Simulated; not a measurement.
Geometry relaxation, with input and output: C2H5NSi

C2H5NSi, computed with RKS PBE-D4/def2-SVP.

Figures and captions count atoms from 1; the log counts them from 0 in places.

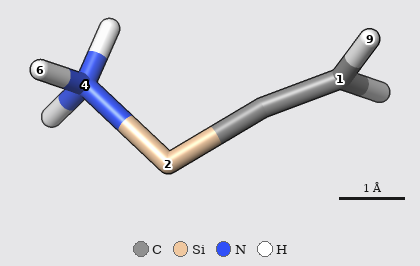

The starting structure (stick view, seen at a tilt; atoms are numbered from 1 in the order of the input). Bond lengths as drawn: C–C 1.28 Å, C–H 1.06 Å, C–Si 1.71 Å, H–N 1.02 Å and N–Si 1.93 Å.

### The input
```yaml
crystal:
  periodic: [false, false, false]
  atoms:
    - {symbol: C, position_ang: [0.507213, -1.723004, 1.213988]}
    - {symbol: Si, position_ang: [-1.365868, 0.307920, 0.089306]}
    - {symbol: C, position_ang: [-0.185722, -0.793649, 0.660144]}
    - {symbol: N, position_ang: [-0.275852, 1.427124, -1.038904]}
    - {symbol: H, position_ang: [-0.651568, 1.382367, -1.986128]}
    - {symbol: H, position_ang: [-0.380784, 2.391859, -0.724775]}
    - {symbol: H, position_ang: [0.716560, 1.192933, -1.064865]}
    - {symbol: H, position_ang: [0.650104, -2.672564, 0.765082]}
    - {symbol: H, position_ang: [0.980085, -1.598534, 2.154466]}
basis:
  gaussian: {orbitals: def2-SVP}
hamiltonian: {xc: pbe, dispersion: d4}
relax: {f_tol: 0.03, max_steps: 250}
```

Hardware: 2 threads of Intel Xeon, 15 GiB of memory available, shared host.

Command:
```bash
dft run in.yaml --threads 2 --pin off --events-out ev --progress --plain --max-ram 4352MiB
```

### The program's output
```
Functional definition: PBE
  name "PBE"
  cite "Perdew, Burke & Ernzerhof, Phys. Rev. Lett. 77, 3865 (1996) doi:10.1103/PhysRevLett.77.3865"
  parent pbe
  parameter kappa = 0.804
  parameter beta = 0.06672455060314922
  exchange = pbe_x(kappa = kappa, mu = beta*pi^2/3)
  correlation = pbe_c(beta = beta)
974 factors; their error is unknown
mean field evaluation 1: about -11487.3381 eV, gradient 8.3e1 eV
mean field evaluation 2: about -11369.8984 eV, gradient 1.7e2 eV
mean field evaluation 4: about -11501.6473 eV, gradient 4.0e1 eV
mean field evaluation 8: about -11506.4047 eV, gradient 3.3e-1 eV
mean field evaluation 16: about -11506.3457 eV, gradient 1.6e-4 eV
mean field -11506.34566502 eV, -422.8504039081 hartree, gradient 3.6e-5 eV, S^2 0.000000; 0 other end points of the search recorded, 0 dependent functions left out
the calculation of the forces begins
reference -11506.34569907 eV, -422.8504051597 hartree; 19, 19 occupied and 66, 66 virtual orbitals, 974 factors
relax step   1: F+E_penalty+E_count = -11506.51869527 eV  Δ(F+E_penalty+E_count) = +0.000e0 eV  max|allowed force component| = 1.984e0 eV/Å  Δτ_max = 0.0000 Å  (28 SCF iters, accepted)
these checks for a lower state are left out or cut short: starts, cluster_reference, orbital_swaps, neighbouring_geometries, increment
974 factors; their error is unknown
mean field -11506.51542556 eV, -422.8566424930 hartree, gradient 1.6e-5 eV, S^2 0.000000; 0 other end points of the search recorded, 0 dependent functions left out
the calculation of the forces begins
reference -11506.51545988 eV, -422.8566437544 hartree; 19, 19 occupied and 66, 66 virtual orbitals, 974 factors
relax step   2: F+E_penalty+E_count = -11506.68953728 eV  Δ(F+E_penalty+E_count) = -1.708e-1 eV  max|allowed force component| = 9.461e-1 eV/Å  Δτ_max = 0.1701 Å  (30 SCF iters, accepted)
these checks for a lower state are left out or cut short: starts, cluster_reference, orbital_swaps, neighbouring_geometries, increment
974 factors; their error is unknown
mean field evaluation 32: about -11506.5648 eV, gradient 1.8e-5 eV
mean field -11506.56478477 eV, -422.8584564105 hartree, gradient 1.8e-5 eV, S^2 0.000000; 0 other end points of the search recorded, 0 dependent functions left out
the calculation of the forces begins
reference -11506.56481883 eV, -422.8584576621 hartree; 19, 19 occupied and 66, 66 virtual orbitals, 974 factors
relax step   3: F+E_penalty+E_count = -11506.73611978 eV  Δ(F+E_penalty+E_count) = -4.658e-2 eV  max|allowed force component| = 1.360e0 eV/Å  Δτ_max = 0.1948 Å  (30 SCF iters, accepted)
these checks for a lower state are left out or cut short: starts, cluster_reference, orbital_swaps, neighbouring_geometries, increment
974 factors; their error is unknown
mean field -11506.68339329 eV, -422.8628151932 hartree, gradient 1.5e-5 eV, S^2 0.000000; 0 other end points of the search recorded, 0 dependent functions left out
the calculation of the forces begins
reference -11506.68342781 eV, -422.8628164619 hartree; 19, 19 occupied and 66, 66 virtual orbitals, 974 factors
relax step   4: F+E_penalty+E_count = -11506.85687997 eV  Δ(F+E_penalty+E_count) = -1.208e-1 eV  max|allowed force component| = 5.714e-1 eV/Å  Δτ_max = 0.2000 Å  (36 SCF iters, accepted)
these checks for a lower state are left out or cut short: starts, cluster_reference, orbital_swaps, neighbouring_geometries, increment
974 factors; their error is unknown
mean field -11506.72392878 eV, -422.8643048450 hartree, gradient 7.9e-6 eV, S^2 0.000000; 0 other end points of the search recorded, 0 dependent functions left out
the calculation of the forces begins
reference -11506.72396303 eV, -422.8643061037 hartree; 19, 19 occupied and 66, 66 virtual orbitals, 974 factors
relax step   5: F+E_penalty+E_count = -11506.89616333 eV  Δ(F+E_penalty+E_count) = -3.928e-2 eV  max|allowed force component| = 3.172e-1 eV/Å  Δτ_max = 0.1370 Å  (30 SCF iters, accepted)
these checks for a lower state are left out or cut short: starts, cluster_reference, orbital_swaps, neighbouring_geometries, increment
974 factors; their error is unknown
mean field -11506.73095686 eV, -422.8645631222 hartree, gradient 1.5e-5 eV, S^2 0.000000; 0 other end points of the search recorded, 0 dependent functions left out
the calculation of the forces begins
reference -11506.73099105 eV, -422.8645643787 hartree; 19, 19 occupied and 66, 66 virtual orbitals, 974 factors
relax step   6: F+E_penalty+E_count = -11506.90421105 eV  Δ(F+E_penalty+E_count) = -8.048e-3 eV  max|allowed force component| = 9.322e-2 eV/Å  Δτ_max = 0.0553 Å  (30 SCF iters, accepted)
these checks for a lower state are left out or cut short: starts, cluster_reference, orbital_swaps, neighbouring_geometries, increment
974 factors; their error is unknown
mean field -11506.73152021 eV, -422.8645838249 hartree, gradient 1.7e-5 eV, S^2 0.000000; 0 other end points of the search recorded, 0 dependent functions left out
the calculation of the forces begins
reference -11506.73155436 eV, -422.8645850799 hartree; 19, 19 occupied and 66, 66 virtual orbitals, 974 factors
relax step   7: F+E_penalty+E_count = -11506.90496708 eV  Δ(F+E_penalty+E_count) = -7.560e-4 eV  max|allowed force component| = 4.582e-2 eV/Å  Δτ_max = 0.0186 Å  (32 SCF iters, accepted)
these checks for a lower state are left out or cut short: starts, cluster_reference, orbital_swaps, neighbouring_geometries, increment
974 factors; their error is unknown
mean field evaluation 64: about -11506.7318 eV, gradient 1.9e-1 eV
mean field -11506.73191591 eV, -422.8645983665 hartree, gradient 1.6e-5 eV, S^2 0.000000; 0 other end points of the search recorded, 0 dependent functions left out
the calculation of the forces begins
reference -11506.73195005 eV, -422.8645996214 hartree; 19, 19 occupied and 66, 66 virtual orbitals, 974 factors
relax step   8: F+E_penalty+E_count = -11506.90546690 eV  Δ(F+E_penalty+E_count) = -4.998e-4 eV  max|allowed force component| = 5.602e-2 eV/Å  Δτ_max = 0.0217 Å  (31 SCF iters, accepted)
these checks for a lower state are left out or cut short: starts, cluster_reference, orbital_swaps, neighbouring_geometries, increment
974 factors; their error is unknown
mean field -11506.73191120 eV, -422.8645981936 hartree, gradient 1.7e-5 eV, S^2 0.000000; 0 other end points of the search recorded, 0 dependent functions left out
the calculation of the forces begins
reference -11506.73194532 eV, -422.8645994476 hartree; 19, 19 occupied and 66, 66 virtual orbitals, 974 factors
relax step   9: F+E_penalty+E_count = -11506.90575513 eV  Δ(F+E_penalty+E_count) = -2.882e-4 eV  max|allowed force component| = 3.198e-2 eV/Å  Δτ_max = 0.0365 Å  (31 SCF iters, accepted)
these checks for a lower state are left out or cut short: starts, cluster_reference, orbital_swaps, neighbouring_geometries, increment
974 factors; their error is unknown
mean field -11506.73226560 eV, -422.8646112175 hartree, gradient 1.7e-5 eV, S^2 0.000000; 0 other end points of the search recorded, 0 dependent functions left out
the calculation of the forces begins
reference -11506.73229973 eV, -422.8646124717 hartree; 19, 19 occupied and 66, 66 virtual orbitals, 974 factors
relax step  10: F+E_penalty+E_count = -11506.90602478 eV  Δ(F+E_penalty+E_count) = -2.696e-4 eV  max|allowed force component| = 1.550e-2 eV/Å  Δτ_max = 0.0143 Å  (32 SCF iters, accepted)
974 factors; their error is unknown
mean field evaluation 96: about -11506.7323 eV, gradient 8.5e-3 eV
```

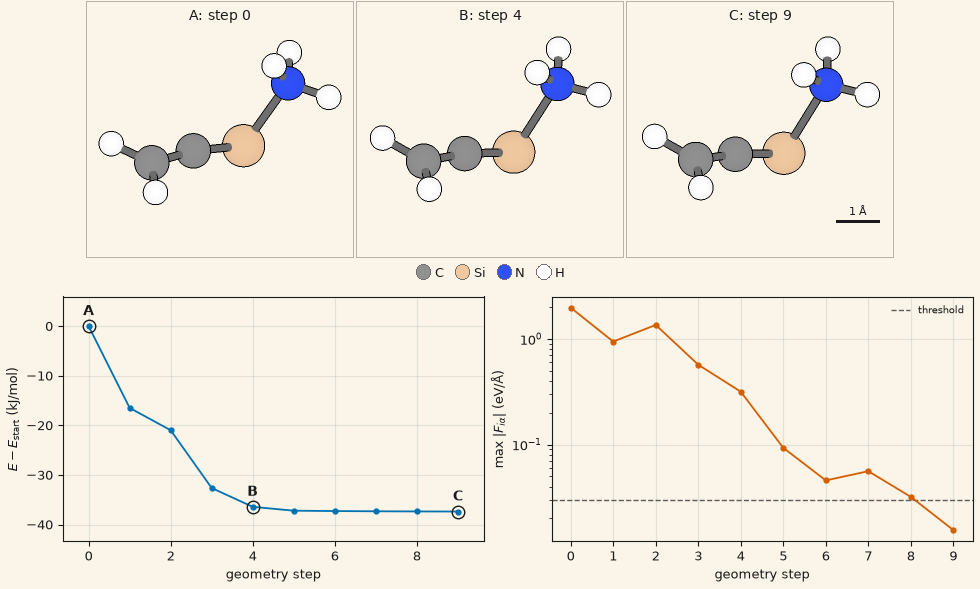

Frames of the relaxation (ball-and-stick view, seen at an oblique angle) above the curves, on which the letters mark them (the first geometry is step 0 here and step 1 in the log).

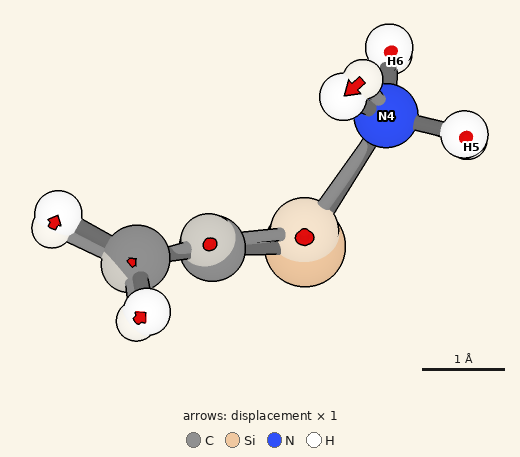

Start (faint) and end (solid) with the displacements as red arrows, at true length (ball-and-stick view, seen at an oblique angle). The two geometries are laid on each other by the best rigid fit. The energy falls by 37.4 kJ/mol in 9 geometry steps. Largest force component: 2 eV/Å at the start, 0.016 eV/Å at the end. H7 moves most after the best rigid fit: 0.32 Å. By element the largest moves are H 0.32 Å, Si 0.31 Å, C 0.19 Å, N 0.06 Å. Among the contacts that change: Si2–N4 1.927 → 2.116 Å, C1–H8 1.060 → 1.111 Å, C1–C3 1.285 → 1.330 Å, Si2–C3 1.712 → 1.746 Å. Among the angles that change: C3–Si2–N4 100.3° → 89.2°, Si2–N4–H7 115.6° → 107.3°, C1–C3–Si2 168.8° → 174.1°. (Atoms are counted from 1 in the order of the input.)

```
mean field -11506.73226560 eV, -422.8646112175 hartree, gradient 1.8e-5 eV, S^2 0.000000; 1 other end points of the search recorded, 0 dependent functions left out
the calculation of the forces begins
reference -11506.73229973 eV, -422.8646124717 hartree; 19, 19 occupied and 66, 66 virtual orbitals, 974 factors
Total energy: -11506.90605891 eV, -422.8709980038 hartree
Atom 0 at     0.521941    -1.630986     1.137609 Å, force     0.002175    -0.011101     0.015502 eV/Å
Atom 1 at    -1.661677     0.300854     0.170778 Å, force    -0.009484    -0.003783    -0.003293 eV/Å
Atom 2 at    -0.368684    -0.756989     0.677771 Å, force    -0.010509     0.009644    -0.014128 eV/Å
Atom 3 at    -0.274422     1.381956    -1.006065 Å, force     0.009711     0.008669     0.005193 eV/Å
Atom 4 at    -0.491911     1.343436    -2.012396 Å, force    -0.001616    -0.008385     0.005426 eV/Å
Atom 5 at    -0.223100     2.376050    -0.741051 Å, force     0.001247     0.003611     0.001861 eV/Å
Atom 6 at     0.652376     0.955504    -0.855296 Å, force    -0.001222    -0.002722    -0.006584 eV/Å
Atom 7 at     0.745257    -2.589034     0.622116 Å, force    -0.001041    -0.002852    -0.009618 eV/Å
Atom 8 at     1.094388    -1.466340     2.074850 Å, force     0.010740     0.006919     0.005640 eV/Å
Dipole moment:     0.643998     0.638422    -0.652279 e Å
```

### Trajectory as extended XYZ (Å, eV, eV/Å), 10 frames, from step=1 to step=10
```
9
Properties=species:S:1:pos:R:3:forces:R:3 step=1 energy=-11506.51870
C     0.5072   -1.7230    1.2140    0.6660  -0.8300   0.4843
Si   -1.3659    0.3079    0.0893   -1.9691  -0.3526   0.7468
C    -0.1857   -0.7936    0.6601   -0.9338   1.9841  -1.3130
N    -0.2759    1.4271   -1.0389    0.5473   0.2927  -0.3585
H    -0.6516    1.3824   -1.9861   -0.0782   0.0346  -0.4898
H    -0.3808    2.3919   -0.7248    0.0422   0.4836   0.0792
H     0.7166    1.1929   -1.0649    0.6084  -0.1091  -0.0456
H     0.6501   -2.6726    0.7651    0.2675  -1.6989  -0.7771
H     0.9801   -1.5985    2.1545    0.8497   0.1957   1.6736
9
Properties=species:S:1:pos:R:3:forces:R:3 step=2 energy=-11506.68954
C     0.6286   -1.6443    1.1245   -0.9461  -0.6941   0.7625
Si   -1.4900    0.3026    0.1220   -0.5463  -0.3290   0.3865
C    -0.1846   -0.7295    0.6097    0.1598   0.0201  -0.0529
N    -0.2833    1.3979   -1.0150    0.3014   0.5483  -0.4936
H    -0.6172    1.3677   -1.9884    0.0770   0.0419  -0.1213
H    -0.3420    2.3824   -0.7194    0.0970   0.1085  -0.0400
H     0.7091    1.1121   -1.0021   -0.0378  -0.0657   0.0584
H     0.6165   -2.6928    0.7504    0.4361   0.1469  -0.2986
H     0.9570   -1.5818    2.1866    0.4590   0.2230  -0.2009
9
Properties=species:S:1:pos:R:3:forces:R:3 step=3 energy=-11506.73612
C     0.4672   -1.7084    1.2128    1.3598  -0.4919   0.0513
Si   -1.5595    0.3215    0.1239   -0.3558  -0.2534   0.2808
C    -0.3035   -0.7617    0.6632    0.2665  -0.4700   0.3008
N    -0.2779    1.4157   -1.0303    0.3384   0.2516  -0.2699
H    -0.5771    1.3918   -2.0181    0.0591  -0.0201   0.0289
H    -0.2993    2.4085   -0.7476    0.0530  -0.0494  -0.0033
H     0.7034    1.0869   -0.9824   -0.1509   0.0024   0.0296
H     0.7400   -2.7095    0.6605   -0.5329   1.3453   0.8636
H     1.1008   -1.5302    2.1863   -1.0372  -0.3145  -1.2818
9
Properties=species:S:1:pos:R:3:forces:R:3 step=4 energy=-11506.85688
C     0.5310   -1.6462    1.1501   -0.4344   0.3323  -0.1564
Si   -1.7142    0.2392    0.2203    0.5714   0.1892  -0.2768
C    -0.3711   -0.7763    0.6897   -0.0276  -0.1440   0.1194
N    -0.2504    1.4051   -1.0287   -0.2487  -0.2644   0.2601
H    -0.4989    1.3629   -2.0253   -0.0269   0.0924  -0.0371
H    -0.2137    2.3903   -0.7375   -0.0316   0.0597  -0.0723
H     0.6944    1.0060   -0.9211   -0.1053  -0.0681   0.0819
H     0.7344   -2.5996    0.6308    0.1370  -0.1529  -0.0312
H     1.0828   -1.4670    2.0900    0.1662  -0.0443   0.1125
9
Properties=species:S:1:pos:R:3:forces:R:3 step=5 energy=-11506.89616
C     0.5138   -1.6788    1.1798   -0.0698   0.3172  -0.2365
Si   -1.6079    0.2957    0.1550   -0.1018  -0.0991   0.0946
C    -0.3244   -0.7695    0.6750    0.1116  -0.1179   0.0665
N    -0.2796    1.4101   -1.0267    0.1401  -0.0820   0.0367
H    -0.5370    1.3758   -2.0226   -0.0166   0.0422  -0.0338
H    -0.2519    2.3984   -0.7408   -0.0124   0.0471  -0.0301
H     0.6694    1.0187   -0.9266    0.0003  -0.0158   0.0134
H     0.7348   -2.6327    0.6530   -0.0143   0.0004   0.1093
H     1.0768   -1.5033    2.1222   -0.0370  -0.0920  -0.0200
9
Properties=species:S:1:pos:R:3:forces:R:3 step=6 energy=-11506.90421
C     0.5214   -1.6462    1.1525    0.0213  -0.0084  -0.0111
Si   -1.6442    0.2817    0.1588   -0.0739   0.0932  -0.0159
C    -0.3475   -0.7621    0.6708    0.0469  -0.0463   0.0334
N    -0.2742    1.3945   -1.0127   -0.0487   0.0180  -0.0448
H    -0.5111    1.3711   -2.0151    0.0163  -0.0315  -0.0058
H    -0.2348    2.3871   -0.7389    0.0130  -0.0208   0.0405
H     0.6614    0.9810   -0.8870    0.0160  -0.0028   0.0023
H     0.7264   -2.6166    0.6530    0.0225   0.0014  -0.0158
H     1.0967   -1.4760    2.0870   -0.0134  -0.0028   0.0173
9
Properties=species:S:1:pos:R:3:forces:R:3 step=7 energy=-11506.90497
C     0.5231   -1.6413    1.1479   -0.0079   0.0143  -0.0151
Si   -1.6483    0.2874    0.1582   -0.0433   0.0374   0.0107
C    -0.3494   -0.7587    0.6684    0.0132  -0.0338   0.0274
N    -0.2769    1.3909   -1.0103   -0.0069   0.0155  -0.0458
H    -0.5059    1.3668   -2.0146    0.0069  -0.0186  -0.0020
H    -0.2285    2.3827   -0.7355    0.0052  -0.0124   0.0263
H     0.6535    0.9676   -0.8767    0.0137   0.0021  -0.0016
H     0.7304   -2.6106    0.6474    0.0224  -0.0007  -0.0166
H     1.0962   -1.4704    2.0834   -0.0034  -0.0038   0.0167
9
Properties=species:S:1:pos:R:3:forces:R:3 step=8 energy=-11506.90547
C     0.5200   -1.6378    1.1423    0.0188   0.0029   0.0050
Si   -1.6548    0.2960    0.1644   -0.0560   0.0179   0.0176
C    -0.3654   -0.7616    0.6771    0.0090   0.0190  -0.0214
N    -0.2745    1.3866   -1.0078    0.0092  -0.0040  -0.0124
H    -0.4928    1.3495   -2.0140    0.0032  -0.0141  -0.0017
H    -0.2317    2.3808   -0.7418    0.0004   0.0008   0.0151
H     0.6559    0.9682   -0.8587    0.0101  -0.0043  -0.0078
H     0.7338   -2.6021    0.6360    0.0081  -0.0187  -0.0262
H     1.1036   -1.4652    2.0707   -0.0029   0.0006   0.0318
9
Properties=species:S:1:pos:R:3:forces:R:3 step=9 energy=-11506.90575
C     0.5202   -1.6290    1.1380    0.0277   0.0005   0.0039
Si   -1.6657    0.3008    0.1748    0.0063   0.0086  -0.0320
C    -0.3698   -0.7545    0.6785   -0.0267  -0.0071  -0.0011
N    -0.2741    1.3797   -1.0060   -0.0039   0.0270   0.0096
H    -0.4927    1.3448   -2.0124   -0.0019  -0.0193   0.0146
H    -0.2170    2.3736   -0.7407    0.0062  -0.0031   0.0061
H     0.6503    0.9473   -0.8564   -0.0088   0.0027  -0.0084
H     0.7538   -2.5801    0.6149   -0.0149  -0.0218  -0.0073
H     1.0892   -1.4681    2.0776    0.0160   0.0125   0.0145
9
Properties=species:S:1:pos:R:3:forces:R:3 step=10 energy=-11506.90603
C     0.5219   -1.6310    1.1376    0.0022  -0.0111   0.0155
Si   -1.6617    0.3009    0.1708   -0.0095  -0.0038  -0.0033
C    -0.3687   -0.7570    0.6778   -0.0105   0.0096  -0.0141
N    -0.2744    1.3820   -1.0061    0.0097   0.0087   0.0052
H    -0.4919    1.3434   -2.0124   -0.0016  -0.0084   0.0054
H    -0.2231    2.3761   -0.7411    0.0012   0.0036   0.0019
H     0.6524    0.9555   -0.8553   -0.0012  -0.0027  -0.0066
H     0.7453   -2.5890    0.6221   -0.0010  -0.0029  -0.0096
H     1.0944   -1.4663    2.0749    0.0107   0.0069   0.0056
```

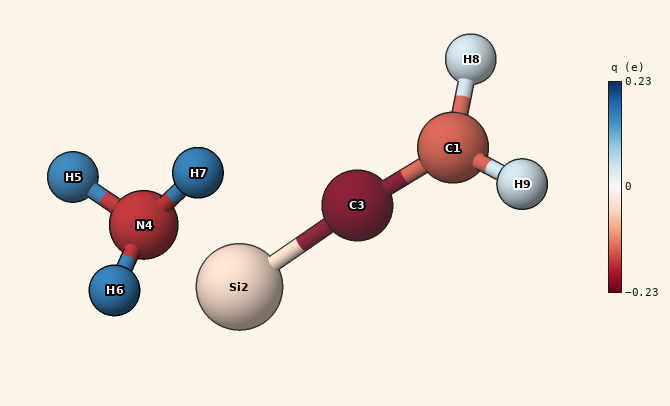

Mulliken charges, as the colour of each atom (ball-and-stick view, seen at a tilt; atoms are numbered from 1 in the order of the input). By element: C −0.22 to −0.14, Si −0.04, N −0.17 and H +0.05 to +0.16 e.

### Summary

```json
{"quantity": "outcome", "value": "converged"}
{"quantity": "total energy", "value": "−11506.9061 eV"}
{"quantity": "mean-field energy", "value": "−11506.7323 eV"}
{"quantity": "dispersion energy", "value": "−0.1738 eV"}
{"quantity": "SCF solution under orbital rotations", "value": "stable"}
{"quantity": "largest force (length of the vector) at the end", "value": "0.020 eV/Å"}
{"quantity": "dipole moment", "value": "5.37 D"}
{"quantity": "wall time", "value": "14 s (CPU time 24 s)"}
{"quantity": "peak memory", "value": "0.41 GiB"}
```
